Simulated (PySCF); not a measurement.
## CH$_{5}$FSi: single-point calculation

System: CH$_{5}$FSi, multiplicity 3, SMILES C[SiH2]F.
Method: B3LYP/6-31G*, UKS (PySCF 2.14.0).

The geometry is that of the parent species in another charge or spin state. The geometry comes from this level: PBE0-D4/def2-TZVP.

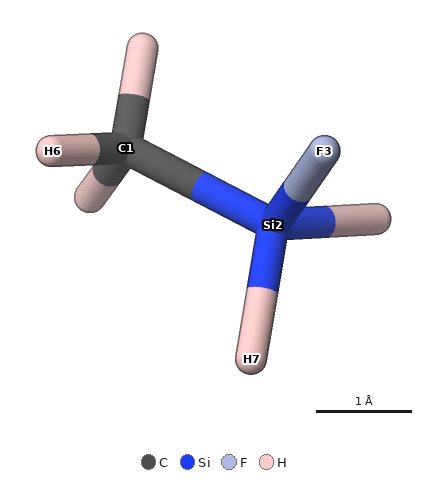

The structure as given in the input (stick view, seen at a tilt; atoms are numbered from 1 in the order of the input).

Input file (calc.py)
```python
from pyscf import gto, dft

molecule = gto.Mole()
molecule.atom = 'start.xyz'
molecule.verbose = 4
molecule.spin = 2
molecule.basis = '6-31g*'
molecule.charge = 0
molecule.max_memory = 1860
molecule.build()

mf = dft.UKS(molecule)
mf.xc = 'b3lyp'
mf.grids.level = 5
mf.conv_tol = 1e-10
mf.kernel()
if not mf.converged:
    mf = mf.newton().run(mf.mo_coeff, mf.mo_occ)

etot = mf.e_tot
print('E = %.10f Eh' % etot)
```

File start.xyz
```
8

C     -0.521400     0.700300    -0.437000
Si     0.448400    -0.642000     0.395200
F      1.946500    -0.649600    -0.178800
H     -0.562400     0.542500    -1.517100
H     -1.546700     0.713200    -0.056500
H     -0.077200     1.680300    -0.248400
H      0.538700    -0.420800     1.860700
H     -0.133700    -1.981200     0.126000
```

Launched with:
```bash
OMP_NUM_THREADS=1 python calc.py
```

The program's output
```
PySCF version 2.14.0

[INPUT] num. atoms = 8
[INPUT] num. electrons = 34
[INPUT] charge = 0
[INPUT] spin (= nelec alpha-beta = 2S) = 2
[INPUT] symmetry False subgroup None
[INPUT] Mole.unit = angstrom
[INPUT] Symbol           X                Y                Z      unit          X                Y                Z       unit  Magmom
[INPUT]  1 C     -0.521400000000   0.700300000000  -0.437000000000 AA   -0.985303201348   1.323375205033  -0.825810316435 Bohr   0.0
[INPUT]  2 Si     0.448400000000  -0.642000000000   0.395200000000 AA    0.847353194255  -1.213204171971   0.746819764428 Bohr   0.0
[INPUT]  3 F      1.946500000000  -0.649600000000  -0.178800000000 AA    3.678351901466  -1.227566090517  -0.337883031072 Bohr   0.0
[INPUT]  4 H     -0.562400000000   0.542500000000  -1.517100000000 AA   -1.062781972455   1.025176422577  -2.866903503578 Bohr   0.0
[INPUT]  5 H     -1.546700000000   0.713200000000  -0.056500000000 AA   -2.922839396865   1.347752672040  -0.106769526038 Bohr   0.0
[INPUT]  6 H     -0.077200000000   1.680300000000  -0.248400000000 AA   -0.145886856816   3.175306807107  -0.469407969342 Bohr   0.0
[INPUT]  7 H      0.538700000000  -0.420800000000   1.860700000000 AA    1.017995463303  -0.795196753217   3.516213399978 Bohr   0.0
[INPUT]  8 H     -0.133700000000  -1.981200000000   0.126000000000 AA   -0.252656382854  -3.743925397988   0.238105491695 Bohr   0.0

nuclear repulsion = 115.9591154738
number of shells = 30
number of NR pGTOs = 125
number of NR cGTOs = 56
basis = 6-31g*
ecp = {}

******** <class 'pyscf.dft.uks.UKS'> ********
method = UKS
initial guess = minao
damping factor = 0
level_shift factor = 0
DIIS = <class 'pyscf.scf.diis.CDIIS'>
diis_start_cycle = 1
diis_space = 8
diis_damp = 0
SCF conv_tol = 1e-10
SCF conv_tol_grad = None
SCF max_cycles = 50
direct_scf = True
direct_scf_tol = 1e-13
number electrons alpha = 18  beta = 16
XC library pyscf.dft.libxc version 7.0.0
    S. Lehtola, C. Steigemann, M. J.T. Oliveira, and M. A.L. Marques.,  SoftwareX 7, 1–5 (2018)
XC functionals = b3lyp
    P. J. Stephens, F. J. Devlin, C. F. Chabalowski, and M. J. Frisch.,  J. Phys. Chem. 98, 11623 (1994)
radial grids:
    Treutler-Ahlrichs [JCP 102, 346 (1995); DOI:10.1063/1.469408] (M4) radial grids

becke partition: Becke, JCP 88, 2547 (1988); DOI:10.1063/1.454033
pruning grids: <function nwchem_prune>
grids dens level: 5
symmetrized grids: False
atomic radii adjust function: <function treutler_atomic_radii_adjust>
small_rho_cutoff = 0
Set gradient conv threshold to 1e-05
tot grids = 248112
init E= -430.460760845677
  alpha nocc = 18  HOMO = -0.0202320066166792  LUMO = 0.0188091346280546
  beta  nocc = 16  HOMO = -0.366666109851326  LUMO = -0.355659788480509

WARN: HOMO -0.0202320066166792 >= LUMO -0.355659788480509

cycle= 1 E= -430.095707815302  delta_E= 0.365  |g|= 0.502  |ddm|= 2.14
  alpha nocc = 18  HOMO = -0.0389583912237654  LUMO = 0.0693814060518982
  beta  nocc = 16  HOMO = -0.206331201190504  LUMO = -0.200474092157191

WARN: HOMO -0.0389583912237654 >= LUMO -0.200474092157191

cycle= 2 E= -429.446423983324  delta_E= 0.649  |g|= 1.33  |ddm|= 2.28
  alpha nocc = 18  HOMO = -0.0472244708439216  LUMO = 0.0628488711760267
  beta  nocc = 16  HOMO = -0.306424514971912  LUMO = -0.300204114257378

WARN: HOMO -0.0472244708439216 >= LUMO -0.300204114257378

cycle= 3 E= -430.13317542237  delta_E= -0.687  |g|= 0.339  |ddm|= 1.81
  alpha nocc = 18  HOMO = -0.0438894393955693  LUMO = 0.0502429163065004
  beta  nocc = 16  HOMO = -0.316891920525763  LUMO = -0.303202855388089

WARN: HOMO -0.0438894393955693 >= LUMO -0.303202855388089

cycle= 4 E= -430.190749872564  delta_E= -0.0576  |g|= 0.153  |ddm|= 0.92
  alpha nocc = 18  HOMO = -0.0467889632173639  LUMO = 0.0571527925889606
  beta  nocc = 16  HOMO = -0.313321116406912  LUMO = -0.305154980191336

WARN: HOMO -0.0467889632173639 >= LUMO -0.305154980191336

cycle= 5 E= -430.204848779579  delta_E= -0.0141  |g|= 0.0775  |ddm|= 0.34
  alpha nocc = 18  HOMO = -0.0472878140688482  LUMO = 0.0565110793677817
  beta  nocc = 16  HOMO = -0.318607630268426  LUMO = -0.29754529366792

WARN: HOMO -0.0472878140688482 >= LUMO -0.29754529366792

cycle= 6 E= -430.207915101795  delta_E= -0.00307  |g|= 0.0391  |ddm|= 0.157
  alpha nocc = 18  HOMO = -0.049251247714253  LUMO = 0.0570714702182222
  beta  nocc = 16  HOMO = -0.324368105760364  LUMO = -0.292965341555883

WARN: HOMO -0.049251247714253 >= LUMO -0.292965341555883

cycle= 7 E= -430.209167218498  delta_E= -0.00125  |g|= 0.00755  |ddm|= 0.0964
  alpha nocc = 18  HOMO = -0.0489994307046588  LUMO = 0.0570213263363986
  beta  nocc = 16  HOMO = -0.325582595790445  LUMO = -0.291588541430438

WARN: HOMO -0.0489994307046588 >= LUMO -0.291588541430438

cycle= 8 E= -430.209204559031  delta_E= -3.73e-05  |g|= 0.00226  |ddm|= 0.0158
  alpha nocc = 18  HOMO = -0.0490454645705394  LUMO = 0.0570183399915591
  beta  nocc = 16  HOMO = -0.325793181154831  LUMO = -0.291409927931919

WARN: HOMO -0.0490454645705394 >= LUMO -0.291409927931919

cycle= 9 E= -430.209209314981  delta_E= -4.76e-06  |g|= 0.000784  |ddm|= 0.00977
  alpha nocc = 18  HOMO = -0.0490470909757343  LUMO = 0.0570187741714756
  beta  nocc = 16  HOMO = -0.325836924899102  LUMO = -0.291384475111295

WARN: HOMO -0.0490470909757343 >= LUMO -0.291384475111295

cycle= 10 E= -430.209209988506  delta_E= -6.74e-07  |g|= 0.00026  |ddm|= 0.00191
  alpha nocc = 18  HOMO = -0.0490500616647171  LUMO = 0.0570142890188872
  beta  nocc = 16  HOMO = -0.325873665167808  LUMO = -0.291371729309154

WARN: HOMO -0.0490500616647171 >= LUMO -0.291371729309154

cycle= 11 E= -430.209210672174  delta_E= -6.84e-07  |g|= 0.000427  |ddm|= 0.00322
  alpha nocc = 18  HOMO = -0.049051822751665  LUMO = 0.0570138745131468
  beta  nocc = 16  HOMO = -0.325878625772351  LUMO = -0.291368596919485

WARN: HOMO -0.049051822751665 >= LUMO -0.291368596919485

cycle= 12 E= -430.209211009827  delta_E= -3.38e-07  |g|= 0.000447  |ddm|= 0.00111
  alpha nocc = 18  HOMO = -0.0490594741609862  LUMO = 0.0570099020434252
  beta  nocc = 16  HOMO = -0.325884314348347  LUMO = -0.291371724109825

WARN: HOMO -0.0490594741609862 >= LUMO -0.291371724109825

cycle= 13 E= -430.20920958407  delta_E= 1.43e-06  |g|= 0.000251  |ddm|= 0.00588
  alpha nocc = 18  HOMO = -0.0490442572845748  LUMO = 0.0570206175439445
  beta  nocc = 16  HOMO = -0.325874033439378  LUMO = -0.291356092990102

WARN: HOMO -0.0490442572845748 >= LUMO -0.291356092990102

cycle= 14 E= -430.209209027302  delta_E= 5.57e-07  |g|= 6.93e-05  |ddm|= 0.00553
  alpha nocc = 18  HOMO = -0.0490510214635038  LUMO = 0.0570161502951945
  beta  nocc = 16  HOMO = -0.325880552852129  LUMO = -0.291367808525029

WARN: HOMO -0.0490510214635038 >= LUMO -0.291367808525029

cycle= 15 E= -430.209209007767  delta_E= 1.95e-08  |g|= 1.55e-05  |ddm|= 0.00141
  alpha nocc = 18  HOMO = -0.0490513372843981  LUMO = 0.0570164292499515
  beta  nocc = 16  HOMO = -0.325879552766053  LUMO = -0.291370258776446

WARN: HOMO -0.0490513372843981 >= LUMO -0.291370258776446

cycle= 16 E= -430.209209008672  delta_E= -9.06e-10  |g|= 8.24e-06  |ddm|= 0.000315
  alpha nocc = 18  HOMO = -0.0490518264998197  LUMO = 0.0570163857695278
  beta  nocc = 16  HOMO = -0.325880389967055  LUMO = -0.291369996730148

WARN: HOMO -0.0490518264998197 >= LUMO -0.291369996730148

cycle= 17 E= -430.209209008765  delta_E= -9.25e-11  |g|= 8.8e-06  |ddm|= 8.57e-05
  alpha nocc = 18  HOMO = -0.0490522223201064  LUMO = 0.0570158745989797
  beta  nocc = 16  HOMO = -0.325881954750882  LUMO = -0.291369955783465
```

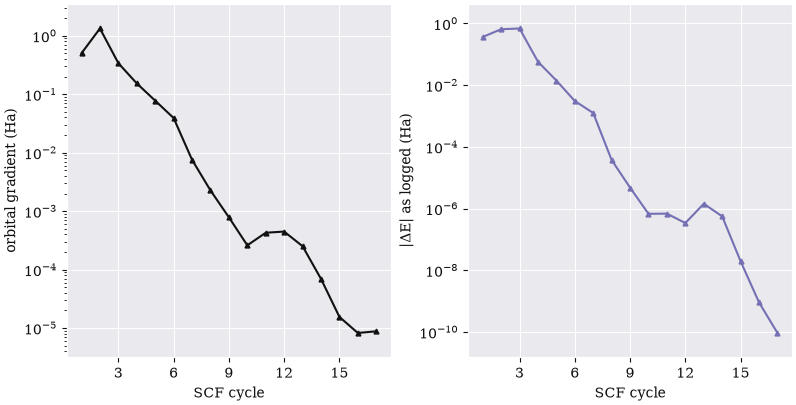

Convergence of the self-consistent field: orbital gradient and size of the energy change against the SCF cycle. The residual comes down, with one marked jump up, by a factor of about 2.5, at step 2.

```
WARN: HOMO -0.0490522223201064 >= LUMO -0.291369955783465

Extra cycle  E= -430.209209008684  delta_E= 8.14e-11  |g|= 2.01e-05  |ddm|= 5.95e-05
converged SCF energy = -430.209209008684  <S^2> = 2.0059412  2S+1 = 3.0039582
E = -430.2092090087 Eh
```

Summary

```csv
quantity,value
outcome,converged
total energy,−430.209209 hartree
basis functions,56
⟨S²⟩,2.006
dipole moment,1.29 D
hardware,"1 thread of Arm Neoverse V1, 24 GiB of memory available, shared host"
wall time,27 s
peak memory,0.33 GiB
```

Remarks

Further notes kept with the run: logged alpha LUMO and gap are faulty.
